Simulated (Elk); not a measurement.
# Electronic structure of magnetic Cs2CoO2

How do the spin channels of Cs2CoO2 fill?

Main program and level: Elk 11.2.3 (patched build); PBE; all-electron APW+lo, Dirac cores, scalar-relativistic bands.

### 1. The starting structure

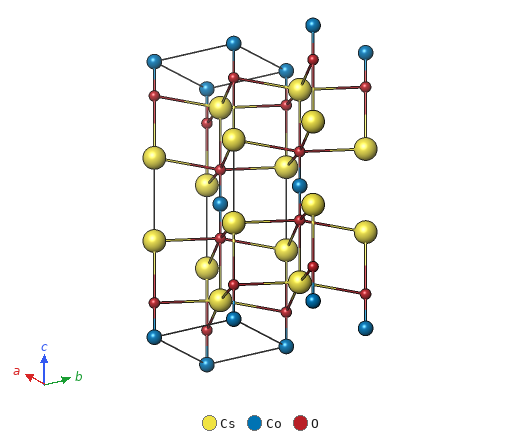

Start, viewed from a free direction; caesium yellow, cobalt blue, oxygen red. 1×2×1 cells are drawn. This picture shows the conventional cell, with its axes. Some periodic images of atoms are drawn too.

The cell is a made-up one and need not be a known phase.

### 2. Ground-state run

Bands and densities of states are read from a converged potential, so the magnetic state comes first.

This is the lowest of the starts that converged (ferro +).

The last three numbers of an atom's line are a seed field in its sphere. It points against the wanted moment and shrinks by the factor reducebf each loop.

The input, elk.in:

```
tasks
  0

xctype
  20

rgkmax
  7.0

nempty
  14

swidth
  0.0005

reducebf
  0.6

epsengy
  1e-05

maxscl
  100

lmaxi
  3

spincore
  .true.

spinpol
  .true.

sppath
  './'

avec
  -4.16432898960 4.16432898960 12.84287731968
  4.16432898960 -4.16432898960 12.84287731968
  4.16432898960 4.16432898960 -12.84287731968

atoms
  3
  'Cs.in'
  2
  0.3492092100 0.3492092100 0.0000000000   0.000000 0.000000 0.000000
  0.6507907900 0.6507907900 0.0000000000   0.000000 0.000000 0.000000
  'Co.in'
  1
  0.0000000000 0.0000000000 0.0000000000   0.000000 0.000000 -0.300000
  'O.in'
  2
  0.1243453400 0.1243453400 0.0000000000   0.000000 0.000000 0.000000
  0.8756546600 0.8756546600 0.0000000000   0.000000 0.000000 0.000000

ngridk
  6 6 6
```

Started as:

```
$ OMP_NUM_THREADS=4 elk
```

Numbers of over 12 decimals in the logs are rounded to 6 here.

Output:

```text
Warning(gndstate): core states of species 2 leak from the muffin-tin :   0.9597054186E-02

--- INFO.OUT ---
┌─────────────────────────┐
│ Elk code version 11.2.3 │
└─────────────────────────┘

All units are atomic (Hartree, Bohr, etc.)

┌─────────────────────────────────────────────────┐
│ Ground-state run starting from atomic densities │
└─────────────────────────────────────────────────┘

Lattice vectors :
  -4.164328990       4.164328990       12.84287732
   4.164328990      -4.164328990       12.84287732
   4.164328990       4.164328990      -12.84287732

Species : 1 (Cs)
 parameters loaded from : Cs.in
 name : caesium
 nuclear charge    :   -55.00000000
 electronic charge :    55.00000000
 atomic mass :    242271.8146
 muffin-tin radius :    2.800000000
 number of radial points in muffin-tin :   1393
 inner part over the whole radius :   0.9975634425E-02
 number on inner part of muffin-tin    :    996
 approximate nuclear radius :   0.9115647269E-04
 number of mesh points to nuclear radius :    503
 atomic positions (lattice), magnetic fields (Cartesian) :
  1 :   0.34920921  0.34920921  0.00000000    0.00000000  0.00000000  0.00000000
  2 :  -0.34920921 -0.34920921  0.00000000    0.00000000  0.00000000  0.00000000

Species : 2 (Co)
 parameters loaded from : Co.in
 name : cobalt
 nuclear charge    :   -27.00000000
 electronic charge :    27.00000000
 atomic mass :    107428.6517
 muffin-tin radius :    1.796516511
 number of radial points in muffin-tin :    993
 inner part over the whole radius :   0.9921694785E-02
 number on inner part of muffin-tin    :    695
 approximate nuclear radius :   0.7243775530E-04
 number of mesh points to nuclear radius :    339
 atomic positions (lattice), magnetic fields (Cartesian) :
  1 :   0.00000000  0.00000000  0.00000000    0.00000000  0.00000000 -0.30000000

Species : 3 (O)
 parameters loaded from : O.in
 name : oxygen
 nuclear charge    :   -8.000000000
 electronic charge :    8.000000000
 atomic mass :    29165.12205
 muffin-tin radius :    1.347387383
 number of radial points in muffin-tin :    593
 inner part over the whole radius :   0.9887015712E-02
 number on inner part of muffin-tin    :    404
 approximate nuclear radius :   0.5115538663E-04
 number of mesh points to nuclear radius :    176
 atomic positions (lattice), magnetic fields (Cartesian) :
  1 :   0.12434534  0.12434534  0.00000000    0.00000000  0.00000000  0.00000000
  2 :  -0.12434534 -0.12434534  0.00000000    0.00000000  0.00000000  0.00000000

Total number of atoms per unit cell :    5
Total muffin-tin volume :    228.6846650
 ratio of muffin-tin to unit cell volume :   0.2566992814

Spin treatment :
 spin-polarised
 spin-polarised core states
 global magnetic field (Cartesian) :    0.000000000       0.000000000       0.000000000
 collinear magnetisation in z-direction

Number of Bravais lattice symmetries :   16
Number of crystal symmetries         :   16
Crystal has inversion symmetry
Real symmetric eigensolver will be used

k-point grid :      6     6     6
k-point offset :    0.000000000       0.000000000       0.000000000
k-point set is reduced with full crystal symmetry group
Total number of k-points :       30

Muffin-tin radius times maximum |G+k| :    7.000000000
 using average radius
Maximum |G+k| for APW functions       :    3.468337108
Maximum (1/2)|G+k|²                   :    6.014681146
Maximum |G| for potential and density :    12.00000000
Constant for pseudocharge density :    8
 order of it for each species :   15  15  13
 order of it for pair densities of each species (exact exchange by exxq0 0: 15) :   15   7   4
Radial integration step length :    1

G-vector grid sizes :     54    54    54
Number of G-vectors :    26025

Maximum angular momentum used for
 APW functions            :    8
 outer part of muffin-tin :    6
 inner part of muffin-tin :    3

Number of empty states         :     70
Total number of valence states :    206
Total number of core states    :     88

Third-order local-orbitals added for an l without core states : T
Total number of local-orbitals :     74

Exchange-correlation functional :     20     0     0
 Perdew-Burke-Ernzerhof, Phys. Rev. Lett. 77, 3865 (1996)
 gradient requirement :    1
 generalised gradient approximation (GGA)

Smearing type :    3
 Fermi-Dirac
Smearing width :   0.5000000000E-03
Effective electronic temperature (K) :    157.8875124

Mixing type :    3
 Broyden mixing, J. Phys. A: Math. Gen. 17, L317 (1984)

Kohn-Sham potential initialised from atomic data

┌──────────────────────────────┐
│ Self-consistent loop started │
└──────────────────────────────┘

┌─────────────────┐
│ Loop number : 1 │
└─────────────────┘

Energies :
 Fermi                       :     0.13189198617707E-01
 sum of occupied eigenvalues :     -10459.524592569
 electron kinetic            :      18153.440159234
 core electron kinetic       :      17510.754716641
 Coulomb                     :     -34817.222658710
 Coulomb potential           :     -28001.820521519
 nuclear-nuclear             :     -1508.5602542346
 electron-nuclear            :     -38635.815778532
 Hartree                     :      5327.1533740573
 Madelung                    :     -20816.312397950
 xc potential                :     -610.98792098713
 xc effective B-field        :    -0.169048
 external B-field            :      0.000000
 exchange                    :     -454.86668308684
 correlation                 :     -7.736958
 electron entropic           :    -0.30447958521240E-03
 total energy                :     -17126.386445324
 (external B-field energy excluded from total)

Density of states at Fermi energy :    378.5836613
 (states/Hartree/unit cell)

Estimated indirect band gap :   0.2631547418E-03
 from k-point 16 to k-point 12
Estimated direct band gap   :   0.9608116844E-03
 at k-point 22

Charges :
 core                        :    88.00000000
 valence                     :    65.00000000
 interstitial                :    9.472626087
 muffin-tins (core leakage)
  species : 1 (Cs)
   atom 1                    :    52.86329169     (  0.1224841380E-04)
   atom 2                    :    52.86329169     (  0.1224841380E-04)
  species : 2 (Co)
   atom 1                    :    24.25528430     (  0.9960035561E-02)
  species : 3 (O)
   atom 1                    :    6.772753116     (  0.2070010140E-05)
   atom 2                    :    6.772753116     (  0.2070010140E-05)
 total in muffin-tins        :    143.5273739
 total calculated charge     :    152.9898016
 total charge                :    153.0000000
 error                       :   0.1019835265E-01

Moments :
 interstitial                :   0.2160977979
 muffin-tins
  species : 1 (Cs)
   atom 1                    :  -0.2326094387E-02
   atom 2                    :  -0.2326094387E-02
  species : 2 (Co)
   atom 1                    :    2.583902831
  species : 3 (O)
   atom 1                    :   0.1025537114
   atom 2                    :   0.1025537114
 total in muffin-tins        :    2.784358065
 total moment                :    3.000455863

[... earlier loops left out ...]

┌──────────────────┐
│ Loop number : 24 │
└──────────────────┘

Energies :
 Fermi                       :     0.150691
 sum of occupied eigenvalues :     -10442.474430161
 electron kinetic            :      18155.534009944
 core electron kinetic       :      17509.986673100
 Coulomb                     :     -34817.753726642
 Coulomb potential           :     -27995.173944908
 nuclear-nuclear             :     -1508.5602542346
 electron-nuclear            :     -38642.992915854
 Hartree                     :      5333.7994434470
 Madelung                    :     -20820.166754188
 xc potential                :     -602.68648153262
 xc effective B-field        :    -0.148014
 external B-field            :      0.000000
 exchange                    :     -454.47775059224
 correlation                 :     -7.745363
 electron entropic           :    -0.22981715503412E-04
 total energy                :     -17124.442853072
 (external B-field energy excluded from total)

Density of states at Fermi energy :    21.21877462
 (states/Hartree/unit cell)

Estimated indirect band gap :   0.2165332243E-02
 from k-point 1 to k-point 28
Estimated direct band gap   :   0.7344431142E-02
 at k-point 9

Charges :
 core                        :    88.00000000
 valence                     :    65.00000000
 interstitial                :    9.954749370
 muffin-tins (core leakage)
  species : 1 (Cs)
   atom 1                    :    53.04824658     (  0.1206077286E-04)
   atom 2                    :    53.04824658     (  0.1206077286E-04)
  species : 2 (Co)
   atom 1                    :    24.56561555     (  0.9597054186E-02)
  species : 3 (O)
   atom 1                    :    6.191570960     (  0.2089841317E-05)
   atom 2                    :    6.191570960     (  0.2089841317E-05)
 total in muffin-tins        :    143.0452506
 total calculated charge     :    152.9902022
 total charge                :    153.0000000
 error                       :   0.9797758294E-02

Moments :
 interstitial                :   0.3225559781
 muffin-tins
  species : 1 (Cs)
   atom 1                    :   0.1584216158E-02
   atom 2                    :   0.1584216158E-02
  species : 2 (Co)
   atom 1                    :    2.211949201
  species : 3 (O)
   atom 1                    :   0.2310832937
   atom 2                    :   0.2310832937
 total in muffin-tins        :    2.677284220
 total moment                :    2.999840198

┌──────────────────────────────┐
│ Self-consistent loop stopped │
└──────────────────────────────┘

Warning : core states of species 2 leak from the muffin-tin :   0.9597054186E-02

Wrote STATE.OUT
```

It took 6 min on 4 threads of Arm Neoverse V1, shared host; peak memory 0.64 GiB.

Spin moment in the muffin-tin sphere by atom:

```csv
atom,spin moment in the muffin-tin sphere (μB)
Cs1,0.00
Cs2,0.00
Co3,2.21
O4,0.23
O5,0.23
```

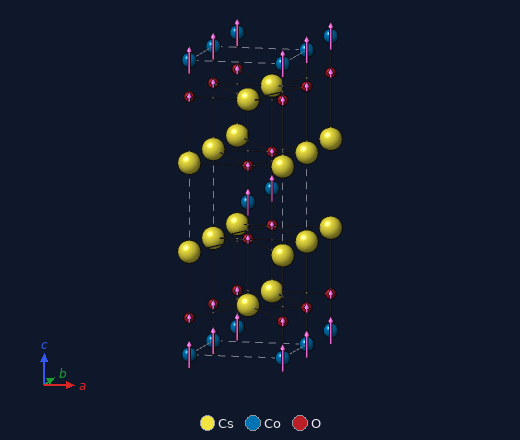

Spin moment in the muffin-tin sphere as arrows, the longest 2.21 μB. Up and down stand for the sign. Arrows give size and sign along the axis of quantisation, drawn up and down the page. Each arrow also spans its atom, so small moments look longer than they are. 1×2×1 conventional cells are drawn. Some periodic images of atoms are drawn too.

Read from the output:

| Item | Value |
| --- | --- |
| density of states at the Fermi level | 0.7798 states/eV/cell |
| moment between the spheres | 0.3226 μB |
| magnetization | 3.000 μB |
| final state | ferromagnetic |

### 3. Levels along a path and on the mesh

The potential is kept. Point names follow a standard table for this cell's lattice and can differ from other conventions. The density of states is interpolated from the levels on the mesh (so its value at the Fermi level can differ from the smeared one of the ground-state run), and the bands are solved anew along a path of special points.

elk.in, as its differences from that of step 2:

```diff
@@ -1,3 +1,7 @@
 tasks
-  0
+  10
+  20
+  15
+  33
+  73
 
@@ -49,3 +53,3 @@
   1
-  0.0000000000 0.0000000000 0.0000000000   0.000000 0.000000 -0.300000
+  0.0000000000 0.0000000000 0.0000000000   0.000000 0.000000 -0.000300
   'O.in'
@@ -57 +61,22 @@
   6 6 6
+
+wplot
+  300 60 1
+  -0.35000 0.25000
+
+plot1d
+  7 84
+  0.00000000 0.00000000 0.00000000
+  0.00000000 0.00000000 0.50000000
+  0.25000000 0.25000000 0.25000000
+  0.00000000 0.50000000 0.00000000
+  0.00000000 0.00000000 0.00000000
+  0.50000000 0.50000000 -0.50000000
+  0.27628484 0.72371516 -0.27628484
+
+plot3d
+  0 0 0
+  1 0 0
+  0 1 0
+  0 0 1
+  38 38 38
```

Started as:

```
$ OMP_NUM_THREADS=4 elk
```

Output:

```text
┌─────────────────────────────────┐
│ Elk code version 11.2.3 started │
└─────────────────────────────────┘

Info(readinput): the functional depends on the density's gradient
 muffin-tin radial points multiplied by    2.00000
 (not where nrmtscf is given)

┌───────────────────┐
│ Current task : 10 │
└───────────────────┘
Info(checkmt): changed muffin-tin radius of species 2 (Co) from   2.4000 to   1.7965
Info(checkmt): changed muffin-tin radius of species 3 (O) from   1.8000 to   1.3474

Info(writedos):
 Total density of states written to TDOS.OUT

 Partial density of states written to PDOS_Sss_Aaaaa.OUT
 for all species and atoms

 Spin-quantisation axis :    0.000000000       0.000000000       1.000000000

 Eigenvalues of a random matrix symmetrised with the site
 symmetries in the Yₗₘ basis written to ELMIREP.OUT for all
 species and atoms. Degenerate eigenvalues correspond to
 irreducible representations of each site symmetry group

 Interstitial density of states written to IDOS.OUT

 Fermi energy is at zero in plots

 DOS units are states/Hartree/unit cell

┌───────────────────┐
│ Current task : 20 │
└───────────────────┘

Info(bandstr):
 Band structure plot written to BAND.OUT

 Fermi energy is at zero in plot

 Vertex location lines written to BANDLINES.OUT

┌───────────────────┐
│ Current task : 15 │
└───────────────────┘

Info(writelsj):
 muffin-tin L, S and J expectation values written to LSJ.OUT

┌───────────────────┐
│ Current task : 33 │
└───────────────────┘

Info(rhoplot): 3D density plot written to RHO3D.OUT

┌───────────────────┐
│ Current task : 73 │
└───────────────────┘

Info(vecplot):
 3D magnetisation density written to MAG3D.OUT

┌──────────────────┐
│ Elk code stopped │
└──────────────────┘
```

It took 2.5 min on 4 threads; peak memory 1.1 GiB; 8.5 min of CPU time.

The electronic bands at the labelled points (eV, zero at the Fermi level; # counts the bands kept):

```
point  up #14  up #15  up #16  up #17  down #12  down #13  down #14  down #15
    Γ   -2.06   -1.37   -0.13   -0.13     -1.51     -0.88     -0.73     -0.02
    X   -1.90   -0.82   -0.17   -0.07     -1.38     -0.93      0.19      0.37
    P   -1.97   -0.82   -0.10   -0.10     -1.45     -0.92      0.19      0.38
    N   -2.05   -1.30   -0.50   -0.41     -1.93     -0.85     -0.58      0.33
    Γ   -2.06   -1.37   -0.13   -0.13     -1.51     -0.88     -0.73     -0.02
    M   -2.00   -1.65   -0.23   -0.23     -1.44     -0.90     -0.88     -0.04
    S   -2.07   -1.34   -0.49   -0.40     -1.90     -0.87     -0.60      0.32
```

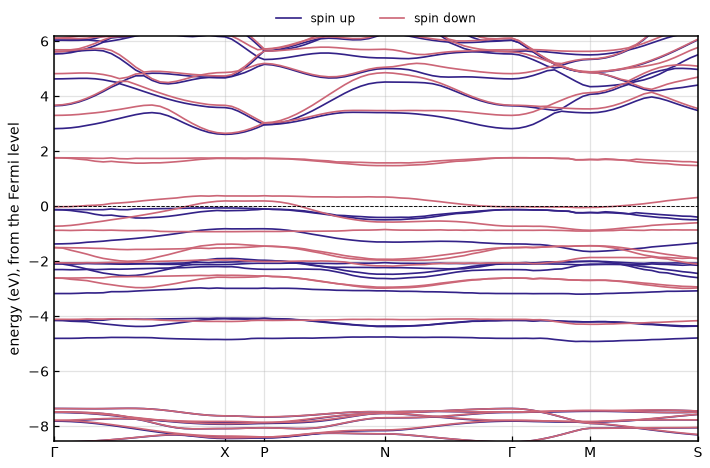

Electronic bands along the path; the two colours are the two spins.

The density of states has structure finer than the step of the table below, so its rows give means over 1 eV, whole bins alone (the curve runs from -9.52 to 6.75 eV). Peaks (eV: height): up -7.6: 9.15, -4.2: 8.58, -2.1: 12.1, -0.3: 6.75; down -7.6: 9.40, -2.0: 6.32, -0.9: 6.14, 1.6: 9.58; Cs1 p up -8.3: 1.98, -7.6: 3.83; Cs1 p down -8.3: 2.01, -8.1: 1.97, -7.6: 3.95; Co3 d up -4.2: 4.40, -3.1: 4.82, -2.1: 4.58, -0.3: 2.54.

Table of density of states by energy, zero at the Fermi level; means over each step; 7 of 8 lines; values in states/eV/cell:

```
energy (eV)      up    down  Cs1 p up  Cs1 p down  Co3 d up  Co3 d down  O4 p up
         -9  0.0327  0.0301    0.0121      0.0112    8.4e-5      4.2e-5   2.2e-4
         -8    5.22    5.17      2.09        2.08    0.0178     0.00914   0.0232
         -7   0.744   0.802     0.317       0.343   0.00125      5.7e-4  0.00162
         -6       0       0         0           0         0           0        0
         -5    1.00       0    0.0172           0     0.337           0    0.165
         -4    2.00   1.000    0.0280      0.0145      1.03       0.238    0.191
         -3    1.26    1.99   0.00238      0.0260     0.868       0.543   0.0598
         -2    3.77    2.86    0.0470      0.0413     0.872      0.0109    0.699
         -1    1.01    1.55    0.0107      0.0130     0.324       0.967   0.0461
          0    1.96    1.59    0.0124     0.00566     0.742        1.01    0.337
          1       0   0.137         0      2.5e-4         0      0.0837        0
          2       0    1.86         0     0.00636         0        1.10        0
          3   0.775   0.491   0.00834     0.00457    0.0373      0.0244   0.0251
          4    1.27    1.37    0.0109      0.0128    0.0751      0.0924   0.0440
          5    2.06    1.99    0.0397      0.0319    0.0745       0.126   0.0434
          6    2.03    2.06    0.0227      0.0270    0.0330      0.0724   0.0382
```

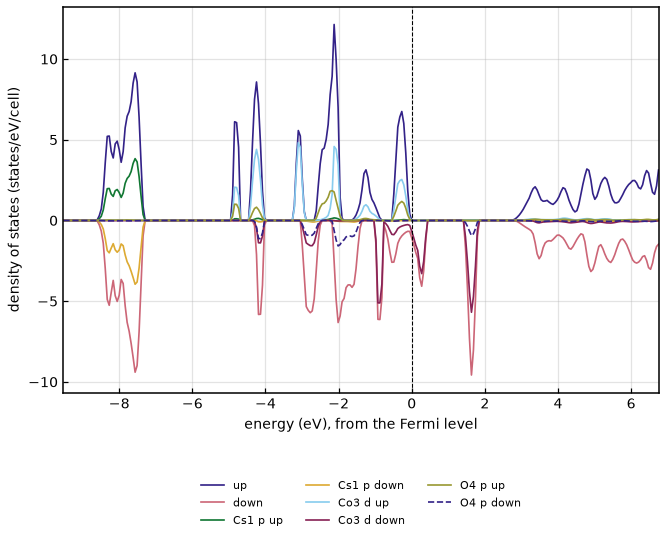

Density of states, plotted against energy. Down spins are drawn negative.

### 4. What came out

| Quantity | Value |
| --- | --- |
| state | ferromagnetic |
| largest moment | 2.21 μB |

What this shows: Right at the Fermi level (the table gives means over its steps) the density of states is 0.0016 states/eV a cell for spin up and 1.1 for spin down. Within the window shown, the centres of the Co3 d states of the two spins lie 2.4 eV apart, a rough measure of the splitting of the spins. The state is the lowest of the starts that converged; no opposed start was among them. These are Kohn–Sham levels without spin–orbit coupling. With a GGA and lmaxo under 10 this build's totals carry angular errors that reach some ten meV an atom in oxides, so smaller differences are in doubt.

[Logs and program files are shortened in this print: banners, set-up blocks, solver, clock and traceback lines can be left out without a mark of their own.]

[Logs are printed without paths, hosts, clocks, repeated set-up lines and the standing remarks that a program may print on its own settings, such as how far it seeks lower states.]

[Hosts, paths, dates, database ids (printed as entryN), source tags and the programs' standing remarks are cut or masked in the printed files.]

[Where a cell is said to come from a database of computed structures, the database is the Materials Project.]
